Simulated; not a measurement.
# SmAg (Pm-3m): phonons and vibrational spectra, part 2 of 2

Wanted: phonon frequencies of SmAg (Pm-3m) and what follows from them.

DFT PBEsol, scalar-relativistic, plane waves, PAW.

So far. Step 5 (The orders compared): The start carried on is the ferromagnetic one. Step 7 (Tight relaxation): The forces vanish by symmetry and the pressure is -0.005 GPa, within the tolerances set. The cell now holds 25.22 Å³/atom. The relaxed cell has a = 3.695 Å (conventional setting).

In doubt: a part-filled 4f shell, where there is one, can sit in one of many states, so energies may not be the lowest and differences between runs may mislead; derivatives with an open 4f shell can jump between states, which bears on forces and vibrations.

## (8) Linear response at the zone centre

The zone centre comes first: it holds the modes that light can see, as far as symmetry allows. No field response is asked, since the mesh shows no gap.

input.yaml

```yaml
crystal:
  lattice:
    - [3.6950183369, 0.0, 0.0]
    - [0.0, 3.6950183369, 0.0]
    - [0.0, 0.0, 3.6950183369]
  atoms:
    - { symbol: Sm, position: [0.5, 0.5, 0.5], spin: 6.32 }
    - { symbol: Ag, position: [0.0, 0.0, 0.0] }
kpoints:
  mp_grid: { grid: [12, 12, 12] }
hamiltonian:
  xc: pbesol
scf:
  occupations: { method: gaussian, width: 0.15 }
output:
  eigenvalues: true
  populations: true
magnetization:
  spin_polarized: true
phonons:
  method: dfpt
```

Run with:

```console
dft run input.yaml --threads 8 --pin off --max-ram 14336MiB --backend cpu --events-out ev --progress --plain --runs-dir out
```

Numbers of over 12 decimals in the logs are rounded to 6 here.

The log of the run:

```text
[...]
Crystal: 2 atoms, lattice volume = 50.449 Å³
Basis set: ecut = 420 eV, 1021 PW (Γ), exchange–correlation on 50×50×50 points (8 copies of the dense FFT grid, shifted against one another)
Bands: 25, of which v1, the nominal top of the filled ones, is band 18 counted from 1 (17 counted from 0)
Symmetry: 48 space group operations
[...]
k-points: 84 of 1728
[...]
Starting moments: Σ|m| = 6.32 μB on 1 of 2 sites
[...]
SCF 1 converged in 12 iterations: F = -15667.536797 eV  dr2 = 1.95e-8
[...]
a single point of the input's cell can leave the moments in the input for a lower state (scf.lower_state_search): this run first made a single point of its cell. This run's own SCFs start from the density of the state that the single point found, with the moments in the input. The single point stayed on the moments in the input.
k-points: 196 of 1728 (irreducible under 8 space group operations, time reversal used)
[...]
Stability of the state it starts from, as read at its close in the collinear treatment: not read negative (Ritz values of 1 − χ₀K, real part plus size of imaginary part, from 0.45 to 0.79, by its mixing steps under the symmetry group of the SCF that read it); its run was given moments
[...]
SCF iter   8: F=-15667.536797 eV  HF=-15667.536797 eV  |F-HF|=3.64e-12  |Δ(HF+E_count)|=  1.82e-12  Δρ=4.92e-8 (↑4.92e-8 ↓5.26e-9)  dr2=1.07e-12  dr2_m=2.93e-13  M=6.153 μB ∫|m|=6.158 μB  ethr=1.00e-12  ⟨swp⟩=3.8  Hψ=35758  notcnv=0
SCF 2 converged in 8 iterations: F = -15667.536797 eV  dr2 = 1.07e-12
DFPT response loops at Γ: preconditioner auto → Kerker (q_TF=auto, 2.567 Å⁻¹) (partly filled bands, converged f_vac=0.000); β = 1.00, the filter's whole step (`scf.mixing.beta` (0.30) is not read by the response loops under this deck's `scf.mixing.preconditioner`; to damp them name `kerker` or `kerker_dos`, under which they read `scf.mixing.beta`, and type it under 1.00, their step now; both keys bind the ground state too); Broyden in place of MSR1
SCF converged after 8 iterations
Magnetization: 6.1531 μB (20.5766 up, 14.4234 down)
Absolute magnetization: 6.1620 μB (∫|ρ↑−ρ↓|, with the PAW one-centre terms)
[...]
Per-site moments (μB) at R_I (Å): [(5.743416, 1.319992), (0.077304, 1.319992)]
Free energy (F): -15667.536797 eV
[...]
Internal energy: -15667.434503 eV  (E = F + TS)
E sigma→0 (E₀):  -15667.485650 eV
Entropy (-TS):   -0.102294 eV (-51.147 meV/atom)
Fermi energy:    13.726581 eV
[...]
--- Band table (eV; the first three rows and the last of 392) ---
  k-point 0 ↑: bands = [... 14 lower, 13.4247, 13.4443, 13.4443, 13.4443, 13.6125, 13.6125, 13.6125, 14.3996, ... 3 higher]
  k-point 1 ↑: bands = [... 14 lower, 13.4276, 13.4286, 13.4505, 13.4505, 13.6128, 13.6180, 13.6180, 14.3805, ... 3 higher]
  k-point 2 ↑: bands = [... 14 lower, 13.3901, 13.4357, 13.4687, 13.4687, 13.6139, 13.6331, 13.6331, 14.3266, ... 3 higher]
  k-point 195 ↓: bands = [... 14 lower, 12.8426, 12.8426, 14.9141, 17.3375, 17.3375, 17.3375, 17.3749, 17.3749, ... 3 higher]
--- Phonons (Γ-DFPT): 2 representative perturbations + reference, on 196 of 1728 k-points (Σ response iterations 6) ---
  k mesh reduced under 8 symmetry operations, with k and −k counted as one. Each operation leaves every solved perturbation unchanged. A smaller set is not used because it would not reduce the number of displacements times k-points to solve
  ASR residual: 1.253e-4 → 0.000e0 eV/Å²; symmetrization residual: 1.752e-5 eV/Å²
  ASR residual per site (eV/Å²): 4.76e-5 1.25e-4
  Γ frequencies (cm⁻¹): 0.00 0.00 0.00 106.75 106.75 106.75
  non-analytic LO–TO correction: not included (Born effective charges unavailable; polar crystals: no LO–TO splitting at Γ)
--- Löwdin populations: 2 sites ---
  site symbol       q [e]    m [muB]
     0     Sm     16.3698     6.1217
     1     Ag     18.5454     0.0021
  spilling = 0.002422 (of n_electrons = 35.000000)
```

It took 11 s on 8 threads of AMD EPYC 9R45, shared host; peak memory 1.5 GiB; 71 s of CPU time.

This step gave:

```yaml
sum_rule_residual_before_enforcement: 1.25e-4 eV/Å²
point_group: m-3m
highest_optical_mode_at_the_zone_centre_no_lo_to_term: 106.8 cm⁻¹
lowest_optical_zone_centre_mode: 106.8 cm⁻¹
```

Patterns of degenerate modes are one choice out of their space. The modes at Γ (shares of kinetic energy by element, %):

```csv
mode,frequency (cm⁻¹),symmetry,Sm %,Ag %
1,0.0,acoustic,58,42
2,0.0,acoustic,58,42
3,0.0,acoustic,58,42
4,106.8,T1u,42,58
5,106.8,T1u,42,58
6,106.8,T1u,42,58
```

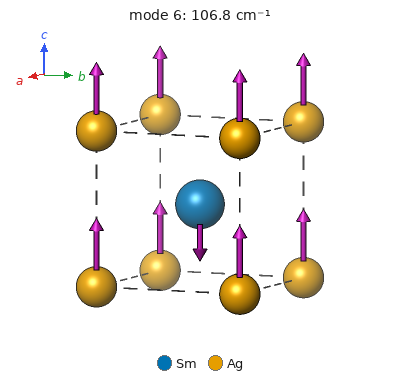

Displacement patterns of mode 6 at Γ; arrows are exaggerated. Some periodic images of atoms are drawn too.

Before it was imposed, the acoustic sum rule was missed by 1.3e-4 eV/Å². Small misses are needed for a sound result but don't prove that mesh and cutoff are converged. The lowest optical mode is real, 107 cm⁻¹.

## (9) The dispersion

Stability and thermal properties need the whole zone. Linear response on a 4×4×4 q mesh gives force constants as far as a supercell of that size would.

input.yaml, as its differences from that of step 8:

```diff
@@ -21 +21,8 @@
   method: dfpt
+  qmesh: [4, 4, 4]
+  temperatures: { t_max: 1000, t_step: 50 }
+  qpath:
+    path:
+      - [[0.0, 0.0, 0.0], [0.0, 0.5, 0.0], [0.5, 0.5, 0.0], [0.0, 0.0, 0.0], [0.5, 0.5, 0.5], [0.0, 0.5, 0.0]]
+      - [[0.5, 0.5, 0.5], [0.5, 0.5, 0.0]]
+    npoints: 10
```

The log of the run:

```text
[...]
Crystal: 2 atoms, lattice volume = 50.449 Å³
Basis set: ecut = 420 eV, 1021 PW (Γ), exchange–correlation on 50×50×50 points (8 copies of the dense FFT grid, shifted against one another)
Bands: 25, of which v1, the nominal top of the filled ones, is band 18 counted from 1 (17 counted from 0)
Symmetry: 48 space group operations
[...]
k-points: 84 of 1728
[...]
Starting moments: Σ|m| = 6.32 μB on 1 of 2 sites
[...]
SCF 1 converged in 12 iterations: F = -15667.536797 eV  dr2 = 1.95e-8
[...]
SCF iter   8: F=-15667.536797 eV  HF=-15667.536797 eV  |F-HF|=3.64e-12  |Δ(HF+E_count)|=    0.00e0  Δρ=9.07e-8 (↑9.07e-8 ↓9.98e-9)  dr2=4.49e-12  dr2_m=9.56e-13  M=6.153 μB ∫|m|=6.158 μB  ethr=1.00e-12  ⟨swp⟩=3.9  Hψ=15409  notcnv=0
SCF 2 converged in 8 iterations: F = -15667.536797 eV  dr2 = 4.49e-12
[...]
SCF iter   1: F=—  HF=-15667.536803 eV  |F-HF|=—  |Δ(HF+E_count)|=         —  Δρ=6.32e-7 (↑6.32e-7 ↓1.15e-7)  dr2=1.42e-10  dr2_m=6.01e-11  M=6.153 μB ∫|m|=6.158 μB  β_m=0.30  ethr=1.53e-8  ⟨swp⟩=3.3  Hψ=28461  notcnv=0
eigensolver tolerance schedule: the retry pair's looser diagonalisation over-reported the residual by 37834.33 of it (diagonalisation noise at 0.23 of the residual, at the tolerance the schedule requests for it); recorded, not acted on — ethr = c·dr2/N_el stays at c = 1.0e-1
[...]
SCF iter   2: F=—  HF=-15667.536797 eV  |F-HF|=—  |Δ(HF+E_count)|=   6.10e-6  Δρ=1.84e-6 (↑1.84e-6 ↓1.52e-7)  dr2=1.57e-9  dr2_m=4.17e-10  M=6.153 μB ∫|m|=6.158 μB  β_m=0.30  ethr=1.00e-12  ⟨swp⟩=3.1  Hψ=9836  notcnv=0
[...]
SCF iter   4: F=-15667.536797 eV  HF=-15667.536797 eV  |F-HF|=0.00e0  |Δ(HF+E_count)|=  3.64e-12  Δρ=1.02e-7 (↑1.02e-7 ↓2.51e-8)  dr2=2.94e-12  dr2_m=1.72e-12  M=6.153 μB ∫|m|=6.158 μB  ethr=1.00e-12  ⟨swp⟩=1.9  Hψ=9750  notcnv=0
SCF 3 converged in 4 iterations: F = -15667.536797 eV  dr2 = 2.94e-12
phonons: the bands overlap, so this run is a metal and interpolates without the dipole-dipole term. If the crystal is really an insulator or semiconductor, its LO-TO splitting is missing
NSCF: frozen V_eff on 84 k-points
[...]
DFPT response loops at q = (0, 0, 0) (fractional): preconditioner auto → Kerker (q_TF=auto, 2.567 Å⁻¹) (partly filled bands, converged f_vac=0.000); β = 1.00, the filter's whole step (`scf.mixing.beta` (0.30) is not read by the response loops under this deck's `scf.mixing.preconditioner`; to damp them name `kerker` or `kerker_dos`, under which they read `scf.mixing.beta`, and type it under 1.00, their step now; both keys bind the ground state too); Broyden in place of MSR1
[...]
SCF converged after 8 iterations
Magnetization: 6.1531 μB (20.5766 up, 14.4234 down)
Absolute magnetization: 6.1620 μB (∫|ρ↑−ρ↓|, with the PAW one-centre terms)
[...]
Per-site moments (μB) at R_I (Å): [(5.743417, 1.319992), (0.077304, 1.319992)]
Free energy (F): -15667.536797 eV
[...]
Internal energy: -15667.434503 eV  (E = F + TS)
E sigma→0 (E₀):  -15667.485650 eV
Entropy (-TS):   -0.102294 eV (-51.147 meV/atom)
Fermi energy:    13.726580 eV
[...]
--- Band table (eV; the first three rows and the last of 168) ---
  k-point 0 ↑: bands = [... 14 lower, 13.4247, 13.4443, 13.4443, 13.4443, 13.6125, 13.6125, 13.6125, 14.3996, ... 3 higher]
  k-point 1 ↑: bands = [... 14 lower, 13.4276, 13.4286, 13.4505, 13.4505, 13.6128, 13.6180, 13.6180, 14.3805, ... 3 higher]
  k-point 2 ↑: bands = [... 14 lower, 13.3901, 13.4357, 13.4687, 13.4687, 13.6139, 13.6331, 13.6331, 14.3266, ... 3 higher]
  k-point 83 ↓: bands = [... 14 lower, 12.8426, 12.8426, 14.9141, 17.3375, 17.3375, 17.3375, 17.3749, 17.3749, ... 3 higher]
--- Phonons (Γ-DFPT): 2 representative perturbations + reference (Σ response iterations 6) ---
  ASR residual: 1.263e-4 → 0.000e0 eV/Å²; symmetrization residual: 1.973e-5 eV/Å²
  ASR residual per site (eV/Å²): 7.56e-5 1.26e-4
  Γ frequencies (cm⁻¹): 0.00 0.00 0.00 106.75 106.75 106.75
--- Phonons (arbitrary-q DFPT): 10 irreducible q on the 4×4×4 mesh ---
  q = [0.0000, 0.0000, 0.0000] (star 1, of the zone-centre solve; hermiticity 1.50e-5, symmetrization 2.30e-11): -0.00 0.00 0.00 106.75 106.75 106.75
  q = [0.0000, 0.0000, 0.2500] (star 6, 4 solved perturbations in 1848 linear systems a pass and spin channel, the states on 588 of 1728 k-point pairs; hermiticity 7.56e-6, symmetrization 1.03e-12): 38.93 38.93 53.93 98.69 98.69 100.82
[...]
q = [0.0000, 0.2500, -0.5000] (star 12, 6 solved perturbations on 588 of 1728 k-point pairs; hermiticity 1.15e-5, symmetrization 1.62e-13): 35.79 54.64 66.33 82.66 97.46 109.56
[...]
sum rule: each row above includes the acoustic sum rule's correction from the zone centre's row sums; it moved no ω² by more than (0.56 cm⁻¹)²
  mesh force constants: q→R imaginary residual 2.77e-18; ASR residual 1.263e-4 → 0.000e0 eV/Å²; symmetrization residual 1.332e-15 eV/Å²
  interpolated dispersion: 62 rows × 6 modes
  density of states and harmonic sums: on the 20×20×20 q-mesh, interpolated from the force constants of a 4×4×4 supercell (no non-analytic term)
  largest difference from the sums on the solved wave vectors: F 1.43e-2 eV, S 1.83e-5 and C_V 4.01e-6 eV/K
  zero-point energy: 0.027571 eV/cell   skipped modes (ω ≤ 0): 3   left out of the sums: 6.25e-5 of the cell's modes: C_V's classical limit lies that fraction below 3 k_B per atom; for a crystal, a wire or a layer, F and S can be off by more, and a phonons.interpolated_qmesh denser along its periods is the remedy for the sampling
--- Löwdin populations: 2 sites ---
  site symbol       q [e]    m [muB]
     0     Sm     16.3698     6.1217
     1     Ag     18.5454     0.0021
  spilling = 0.002422 (of n_electrons = 35.000000)
```

Elapsed: 4.1 min, on 8 threads; peak memory 5.6 GiB.

This step gave:

```yaml
sum_rule_residual_before_enforcement: 1.26e-4 eV/Å²
lowest_frequency_on_the_path: 0 cm⁻¹
highest_frequency_on_the_path_or_at_a_solved_wavevector: 113.2 cm⁻¹
mean_frequency: 74.1 cm⁻¹
debye_temperature_second_moment: 146 K
logarithmic_mean_frequency: 68.5 cm⁻¹
lowest_mode_on_the_q_mesh_acoustic_modes_at_gamma_apart: 19.89 cm⁻¹
zero_point_energy_per_atom: 13.79 meV
heat_capacity_at_300_k: 24.65 J/(mol atoms K)
vibrational_entropy_at_300_k: 52.85 J/(mol atoms K)
```

Frequencies (cm⁻¹) solved at each irreducible wavevector; negative means imaginary. Frequencies by wavevector, by row:

```csv
q in reciprocal lattice units,star,mode 1,mode 2,mode 3,mode 4,mode 5,mode 6
0 0 0,1,0,0,0,106.8,106.8,106.8
0 0 0.25,6,38.9,38.9,53.9,98.7,98.7,100.8
0 0 -0.5,3,63.4,63.4,70.4,82.2,82.2,98.8
0 0.25 0.25,12,25.5,51.7,75.5,82.8,92.6,107.5
0 0.25 -0.5,12,35.8,54.6,66.3,82.7,97.5,109.6
0 -0.5 -0.5,3,19.9,19.9,65.9,83.1,113.2,113.2
0.25 0.25 0.25,8,46.9,46.9,61.9,90.9,99.9,99.9
0.25 0.25 -0.5,12,36.8,55,76.3,79.3,96.7,109.6
0.25 -0.5 -0.5,6,46.6,46.6,77.1,78.2,108.3,108.3
-0.5 -0.5 -0.5,1,68.4,68.4,68.4,97.9,97.9,97.9
```

Interpolated from a 4×4×4 q mesh. Phonon branches along the path, in cm⁻¹:

```csv
point,branch 1,branch 2,branch 3,branch 4,branch 5,branch 6
Γ,0,0,0,107,107,107
X,63,63,70,82,82,99
M,20,20,66,83,113,113
Γ,0,0,0,107,107,107
R,68,68,68,98,98,98
X,63,63,70,82,82,99
jump to R,68,68,68,98,98,98
M,20,20,66,83,113,113
```

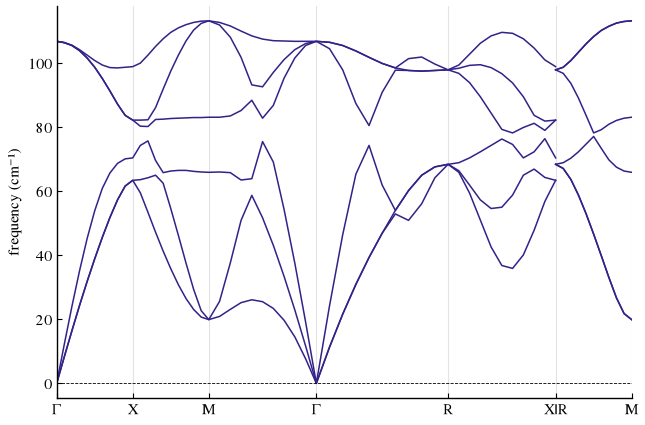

Phonon branches along the path.

The phonon density of states has structure finer than the step of the table below, so its rows give means over 10 cm⁻¹, whole bins alone (the curve runs from 0.5 to 114 cm⁻¹). Peaks (cm⁻¹: height): 36.5: 0.0781, 53.5: 0.0772, 66.5: 0.112, 82.5: 0.162, 106.5: 0.184.

Tetrahedra on a 20×20×20 mesh, mean over bins of 1 cm-1. Interpolated from a 4×4×4 q mesh. Table of phonon density of states by wavenumber; means over each step:

```csv
wavenumber (cm⁻¹),phonon density of states (1/cm⁻¹/cell)
10,0.00108
20,0.00885
30,0.0453
40,0.0551
50,0.0557
60,0.0526
70,0.0740
80,0.0663
90,0.0684
100,0.0834
```

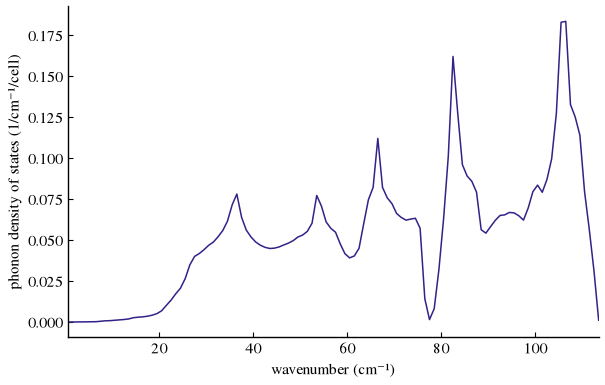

Phonon density of states against wavenumber.

The partial phonon density of states has structure finer than the step of the table below, so its rows give means over 5 cm⁻¹, whole bins alone (the curve runs from -10 to 126 cm⁻¹). Peaks (cm⁻¹: height): Ag 38.0: 0.0342, 54.3: 0.0363, 82.6: 0.0681, 105.8: 0.0521; Sm 66.3: 0.0513, 106.6: 0.0897.

Phonopy on the run's constants, 15x15x15 mesh, Gaussian sigma 2.0 cm-1. Interpolated from a 4×4×4 q mesh. Partial phonon density of states against wavenumber; means over each step; values in 1/cm⁻¹/cell:

```csv
wavenumber (cm⁻¹),Ag,Sm
-5,7.2e-6,1.1e-5
0,5.6e-5,7.9e-5
5,5.4e-5,7.2e-5
10,5.3e-4,7.2e-4
15,0.00129,0.00165
20,0.00451,0.00414
25,0.0151,0.0115
30,0.0259,0.0191
35,0.0335,0.0258
40,0.0310,0.0234
45,0.0260,0.0199
50,0.0308,0.0229
55,0.0341,0.0264
60,0.0246,0.0257
65,0.0287,0.0450
70,0.0321,0.0356
75,0.0311,0.0159
80,0.0470,0.0203
85,0.0583,0.0330
90,0.0337,0.0327
95,0.0297,0.0355
100,0.0312,0.0498
105,0.0472,0.0807
110,0.0297,0.0611
115,0.00382,0.00872
120,2.9e-5,6.5e-5
```

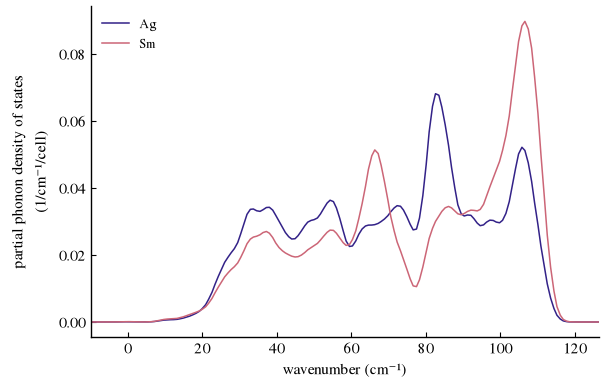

Partial phonon density of states, plotted against wavenumber.

Second derivatives of the energy by pair, one row for each kind of neighbour of each atom listed. Each entry sums the pair over the periodic images of the supercell that the q mesh stands for, and in a polar crystal it holds the long-range dipole part too. Force constants by pair, by row:

```csv
atom,neighbour,distance (Å),third of the trace (eV/Å²),along the pair's line (eV/Å²)
Sm1,itself,0,3.699,–
Sm1,Ag,3.2,-0.3123,-0.9814
Sm1,Sm,3.695,-0.2005,-0.6893
Sm1,Sm,5.226,0.0152,0.0082
Sm1,Ag,6.127,-0.0048,-0.0126
Sm1,Sm,6.4,-0.0021,-0.0088
Sm1,Sm,7.39,0.0324,0.1389
Ag2,itself,0,2.249,–
Ag2,Sm,3.2,-0.3123,-0.9814
Ag2,Ag,3.695,0.0727,0.2173
Ag2,Ag,5.226,0.0013,-0.0076
Ag2,Sm,6.127,-0.0048,-0.0126
Ag2,Ag,6.4,-0.0077,-0.0228
Ag2,Ag,7.39,-0.0013,-0.0072
```

Harmonic thermodynamic functions per atom, from the density of states. Interpolated from a 4×4×4 q mesh. Thermodynamic functions, by row:

```csv
T (K),F_vib (meV/atom),S (J/mol-atom/K),C_V (J/mol-atom/K)
0,13.79,0,0
50,11.39,12.56,17.12
100,0.99,26.57,22.5
200,-35.89,42.92,24.29
300,-85.85,52.85,24.65
400,-144.5,59.96,24.78
500,-209.6,65.49,24.84
600,-279.9,70.03,24.87
700,-354.5,73.86,24.89
800,-432.8,77.18,24.9
900,-514.4,80.12,24.91
1000,-598.8,82.74,24.91
```

Harmonic mean-square displacement, third of the trace. Interpolated from a 4×4×4 q mesh. Mean square displacements, by row:

```csv
T (K),Sm1 U_eq (Å²),Ag2 U_eq (Å²)
0,0.00174,0.00263
100,0.00513,0.00812
300,0.01469,0.02339
600,0.02924,0.04659
```

Symmetry leaves 10 wavevectors to solve. The lowest mode among them, the acoustic zeros apart, lies at q = (0, -0.5, -0.5) and is real, 19.9 cm⁻¹.

## (10) Results

- space group after relaxation (within 0.01 Å): Pm-3m
- volume per atom: 25.2 Å³
- electronic character: no gap on this mesh
- highest optical mode at the zone centre (no LO-TO term): 107 cm⁻¹
- lowest optical zone-centre mode: 107 cm⁻¹
- lowest mode on the q mesh (acoustic modes at Γ apart): 19.9 cm⁻¹
- highest frequency on the path or at a solved wavevector: 113 cm⁻¹
- zero-point energy per atom: 13.8 meV
- heat capacity at 300 K: 24.6 J/(mol atoms K)
- vibrational entropy at 300 K: 52.8 J/(mol atoms K)
- Debye temperature (second moment): 146 K
- imaginary modes on the 4×4×4 q mesh: none
- net magnetic moment of the cell as run: 6.15 μB

In words: The structure is a minimum as far as tested: no mode is imaginary at the 10 irreducible wavevectors of the 4×4×4 mesh, and the softest away from the acoustic zeros lies at 20 cm⁻¹. The optical modes at Γ form one degenerate level at 107 cm⁻¹. The magnetic start carried on was not the lowest tried: another (antiferromagnetic, q = (0, 0, 0.5)) ended 0.9 meV/atom lower in single points. The magnetic state is the one that the run reached from its starting moments; a lower one was not ruled out. With no gap, or one that is small against the smearing, the frequencies hang on the k mesh and the smearing, most of all near Kohn anomalies. The 4f shell is treated without a U, so valence and screening may be off. Spin-orbit coupling is left out, which can matter for the heavy elements here. These are harmonic frequencies at zero temperature: anharmonic shifts, linewidths and thermal expansion are left out.

[Logs are printed without paths, hosts, clocks, repeated set-up lines and the standing remarks that a program may print on its own settings, such as how far it seeks lower states.]

[Hosts, paths, dates, database ids (printed as entryN), source tags and the programs' standing remarks are cut or masked in the printed files.]
